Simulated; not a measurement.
# CaO (Lime): properties at the relaxed cell, part 2 of 2

The task, for CaO (Lime): compute bands, density of states and charges, get the carriers' masses and measure the bulk modulus from energies at several volumes.

DFT r2SCAN, scalar-relativistic, plane waves, PAW.

## (6) Volume × 1.03

The input, input.yaml:

```yaml
crystal:
  lattice:
    - [0.0, 2.4211838567, 2.4211838567]
    - [2.4211838567, 0.0, 2.4211838567]
    - [2.4211838567, 2.4211838567, 0.0]
  atoms:
    - { symbol: Ca, position: [0.0, 0.0, 0.0] }
    - { symbol: O, position: [0.5, 0.5, 0.5] }
basis:
  ecutwfc: 500
kpoints:
  mp_grid: { grid: [8, 8, 8] }
hamiltonian:
  xc: r2scan
scf:
  occupations: { method: gaussian, width: 0.02 }
output:
  forces: true
  stress: true
  eigenvalues: true
```

On the command line:

```console
$ dft run input.yaml --threads 1 --pin off --max-ram 2560MiB --backend cpu --events-out ev --progress --plain --runs-dir out
```

The log of the run (excerpt; [...] marks lines left out):

```text
Warning: RAYON_NUM_THREADS=1 ignored (pool sized by the plan → 1); use --threads N
[...]
Pseudopotentials: kind: paw
Pseudopotential: Ca, paw, valence charge 10, recommended cutoff 500 eV (meta_gga), Ca.paw
Pseudopotential: O, paw, valence charge 6, recommended cutoff 500 eV (meta_gga), O.paw
Functional definition: r2SCAN
[...]
Crystal: 2 atoms, lattice volume = 28.387 Å³
Basis set: ecut = 500 eV, 725 PW (Γ), exchange–correlation on 100×100×100 points (64 copies of the dense FFT grid, shifted against one another)
Bands: 12, of which v1, the nominal top of the filled ones, is band 8 counted from 1 (7 counted from 0)
Symmetry: 48 space group operations
Space group: Fm-3m (ITA 225), of the structure as read, at distance tolerance 3.1e-5 Å
k-points: 29 of 512
[...]
SCF iter   1: F=—  HF=-2394.015715 eV  |F-HF|=—  |Δ(HF+E_count)|=         —  Δρ=1.11e-2  dr2=4.31e-2  dr2_τ=5.83e-2  ethr=1.77e-3  ⟨swp⟩=7.4  Hψ=2535  notcnv=0
[...]
SCF iter   6: F=-2394.085689 eV  HF=-2394.085689 eV  |F-HF|=5.43e-9  |Δ(HF+E_count)|=   4.33e-7  Δρ=1.08e-5  dr2=1.02e-8  dr2_τ=2.93e-9  ethr=6.25e-10  ⟨swp⟩=5.1  Hψ=1712  notcnv=0
[...]
SCF converged after 6 iterations
Free energy (F): -2394.085689 eV
[...]
E sigma→0 (E₀):  -2394.085689 eV
Fermi energy:    9.211562 eV
[...]
--- Forces (eV/Å), atoms counted from 1 ---
  atom   1  Ca    -0.00000000     0.00000000     0.00000000
  atom   2  O      0.00000000    -0.00000000     0.00000000
[...]
--- Stress (GPa, compression-positive) ---
       -3.245006       0.000000       0.000000
        0.000000      -3.245006       0.000000
        0.000000       0.000000      -3.245006
  P = ⅓ Tr σ = -3.2450 GPa (-32.450 kbar)
--- Band table (eV; the first three rows and the last of 29) ---
  k-point 0: bands = ["-32.0442", "-11.9503", "-11.9503", "-11.9503", "-9.3161", "7.1097", "7.1097", "7.1097", "12.3565", "13.9037", "13.9037", "13.9037"]
[...]
```

Run time: 2.1 s. Hardware: 1 thread of Arm Neoverse V2, shared host; peak memory 0.32 GiB.

## (7) The cell scaled to 0.94 of its volume

Changes to input.yaml since step 6:

```diff
@@ -2,5 +2,5 @@
   lattice:
-    - [0.0, 2.4211838567, 2.4211838567]
-    - [2.4211838567, 0.0, 2.4211838567]
-    - [2.4211838567, 2.4211838567, 0.0]
+    - [0.0, 2.348504045, 2.348504045]
+    - [2.348504045, 0.0, 2.348504045]
+    - [2.348504045, 2.348504045, 0.0]
   atoms:
```

On the command line:

```console
$ dft run input.yaml --threads 1 --pin off --max-ram 2560MiB --backend cpu --events-out ev --progress --plain --runs-dir out
```

The log of the run (excerpt; [...] marks lines left out):

```text
Warning: RAYON_NUM_THREADS=1 ignored (pool sized by the plan → 1); use --threads N
[...]
[... 4 set-up lines as earlier in the session ...]
[...]
Crystal: 2 atoms, lattice volume = 25.906 Å³
Basis set: ecut = 500 eV, 645 PW (Γ), exchange–correlation on 100×100×100 points (64 copies of the dense FFT grid, shifted against one another)
Bands: 12, of which v1, the nominal top of the filled ones, is band 8 counted from 1 (7 counted from 0)
[... 2 set-up lines as earlier in the session ...]
k-points: 29 of 512
[...]
SCF iter   1: F=—  HF=-2393.970201 eV  |F-HF|=—  |Δ(HF+E_count)|=         —  Δρ=1.08e-2  dr2=3.60e-2  dr2_τ=6.99e-2  ethr=1.77e-3  ⟨swp⟩=7.6  Hψ=2538  notcnv=0
[...]
SCF iter   6: F=-2394.053929 eV  HF=-2394.053929 eV  |F-HF|=8.09e-10  |Δ(HF+E_count)|=   3.69e-7  Δρ=7.40e-6  dr2=4.96e-9  dr2_τ=1.26e-9  ethr=6.25e-10  ⟨swp⟩=5.6  Hψ=1730  notcnv=0
[...]
SCF converged after 6 iterations
Free energy (F): -2394.053929 eV
[...]
E sigma→0 (E₀):  -2394.053929 eV
Fermi energy:    10.224606 eV
[...]
--- Forces (eV/Å), atoms counted from 1 ---
  atom   1  Ca    -0.00000000     0.00000000    -0.00000000
  atom   2  O      0.00000000    -0.00000000    -0.00000000
[...]
--- Stress (GPa, compression-positive) ---
        8.269844       0.000000      -0.000000
        0.000000       8.269844       0.000000
       -0.000000       0.000000       8.269844
  P = ⅓ Tr σ = 8.2698 GPa (82.698 kbar)
--- Band table (eV; the first three rows and the last of 29) ---
  k-point 0: bands = ["-30.6341", "-10.4703", "-10.4703", "-10.4703", "-8.4621", "8.1373", "8.1373", "8.1373", "14.1856", "15.1586", "15.1586", "15.1586"]
[...]
```

It took 1.7 s on 1 thread of Arm Neoverse V2, shared host; peak memory 0.32 GiB.

## (8) The cell scaled to 1.06 of its volume

Changes to input.yaml since step 7:

```diff
@@ -2,5 +2,5 @@
   lattice:
-    - [0.0, 2.348504045, 2.348504045]
-    - [2.348504045, 0.0, 2.348504045]
-    - [2.348504045, 2.348504045, 0.0]
+    - [0.0, 2.4444658989, 2.4444658989]
+    - [2.4444658989, 0.0, 2.4444658989]
+    - [2.4444658989, 2.4444658989, 0.0]
   atoms:
@@ -20 +20,5 @@
   eigenvalues: true
+  write_density: true
+  write_potential: true
+  elf: true
+  volumetric_format: npy
```

On the command line:

```console
$ dft run input.yaml --threads 1 --pin off --max-ram 2560MiB --backend cpu --events-out ev --progress --plain --runs-dir out
```

The log of the run (excerpt; [...] marks lines left out):

```text
Warning: RAYON_NUM_THREADS=1 ignored (pool sized by the plan → 1); use --threads N
[...]
[... 4 set-up lines as earlier in the session ...]
[...]
Crystal: 2 atoms, lattice volume = 29.213 Å³
Basis set: ecut = 500 eV, 725 PW (Γ), exchange–correlation on 108×108×108 points (64 copies of the dense FFT grid, shifted against one another)
Bands: 12, of which v1, the nominal top of the filled ones, is band 8 counted from 1 (7 counted from 0)
[... 2 set-up lines as earlier in the session ...]
k-points: 29 of 512
[...]
SCF iter   1: F=—  HF=-2393.995426 eV  |F-HF|=—  |Δ(HF+E_count)|=         —  Δρ=1.10e-2  dr2=4.47e-2  dr2_τ=5.51e-2  ethr=1.77e-3  ⟨swp⟩=7.5  Hψ=2525  notcnv=0
[...]
SCF iter   6: F=-2394.061631 eV  HF=-2394.061631 eV  |F-HF|=1.23e-9  |Δ(HF+E_count)|=   4.32e-7  Δρ=1.28e-5  dr2=1.58e-8  dr2_τ=4.35e-9  ethr=6.25e-10  ⟨swp⟩=8.3  Hψ=2283  notcnv=0
[...]
SCF converged after 6 iterations
Free energy (F): -2394.061631 eV
[...]
E sigma→0 (E₀):  -2394.061631 eV
Fermi energy:    8.910160 eV
[...]
--- Forces (eV/Å), atoms counted from 1 ---
  atom   1  Ca    -0.00000000     0.00000000     0.00000000
  atom   2  O      0.00000000    -0.00000000    -0.00000000
[...]
--- Stress (GPa, compression-positive) ---
       -6.007924       0.000000       0.000000
        0.000000      -6.007924       0.000000
        0.000000       0.000000      -6.007924
  P = ⅓ Tr σ = -6.0079 GPa (-60.079 kbar)
--- Band table (eV; the first three rows and the last of 29) ---
  k-point 0: bands = ["-32.4732", "-12.3961", "-12.3961", "-12.3961", "-9.5644", "6.8081", "6.8081", "6.8081", "11.8207", "13.5254", "13.5254", "13.5254"]
[...]
```

Wall time 2.7 s (1 thread of Arm Neoverse V2, shared host); peak memory 0.34 GiB.

The maps below are laid out on this run's own conventional cell (a, b, c = 4.889, 4.889, 4.889 Å).

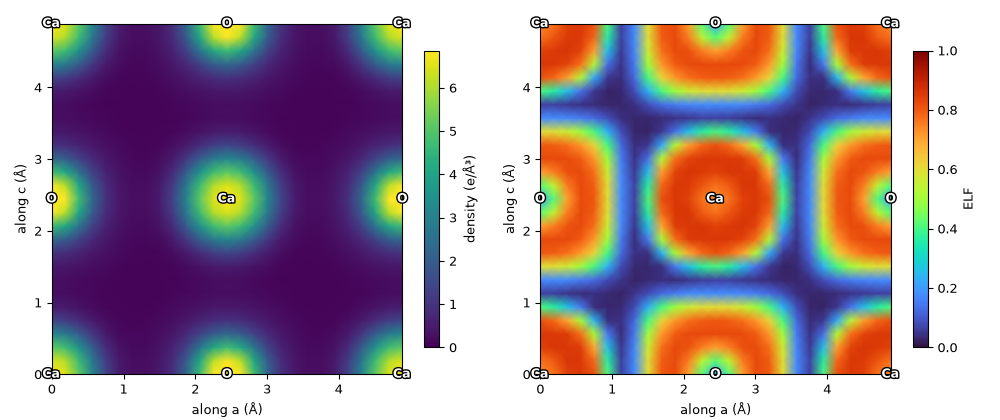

Density (left) and ELF (right) in a lattice plane of the grid's cell (edges 4.89 and 4.89 Å, at 0.000 of the third edge), which holds Ca and O. Only atoms in the plane are labelled. Both are smooth fields of the valence electrons: close to the nuclei they are not physical.

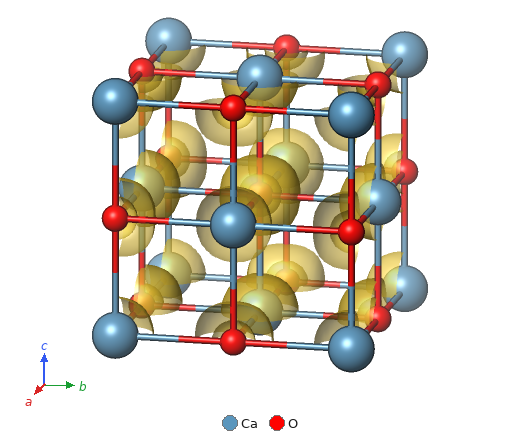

Surface of ELF = 0.77, drawn in one cell.

The highest ELF values outside the cores: 0.83 in the shell around O, 0.7 Å from O.

## (9) Energy against volume

```tsv
volume (Å³/atom)	energy above the lowest point (meV/atom)	pressure (GPa)	gap on the mesh (eV)
12.953	20.2	8.27	4.17
13.367	4.8	3.80	4.19
13.780	0.0	0.00	4.20
14.193	4.3	-3.25	4.20
14.607	16.3	-6.01	4.20
```

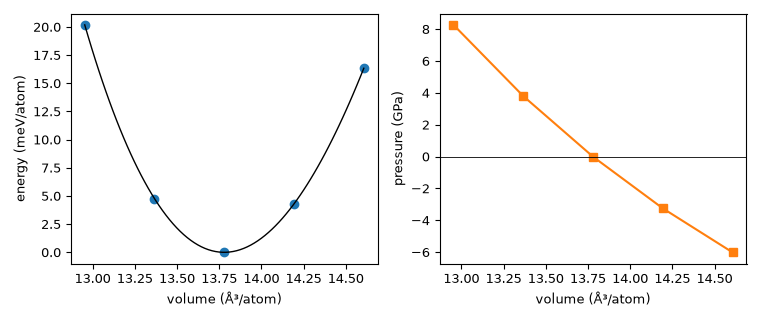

Energy with the third-order Birch-Murnaghan fit and pressure against volume.

## (10) Summary of results

The summary covers parts 1 to 2.

```
                                     quantity                                         value
                                          gap                 4.20 eV, indirect on the path
                                Bader charges                           Ca +1.52, O -1.52 e
                            gap over the zone                             4.20 eV, indirect
valence top, conduction bottom (fractional k)  (0.000, 0.000, 0.000), (0.000, 0.500, 0.500)
                                  hole masses  0.37 to 2.91 m0 along the directions sampled
                              electron masses  0.44 to 1.38 m0 along the directions sampled
                equilibrium volume of the fit                                 13.78 Å³/atom
                                 bulk modulus                                       117 GPa
                      its pressure derivative                                           4.3
```

What this shows: It has a gap of 4.20 eV, with the valence top at Γ and the conduction bottom at X on the path. Of the projected weight, the top eV of the valence band is O 2p (99 %). By Bader's charges (1.5 e at most) the bonding is largely ionic. ELF agrees: its highest values form a closed shell around O. The curvatures give 0.44 to 1.38 m0 for electrons and 0.37 to 2.91 m0 for holes. These cover the sampled directions only. The fit puts the minimum at 13.78 Å³/atom with B = 117 GPa and B' = 4.3. The gap on the mesh goes from 4.17 eV at the smallest volume to 4.20 eV at the largest.
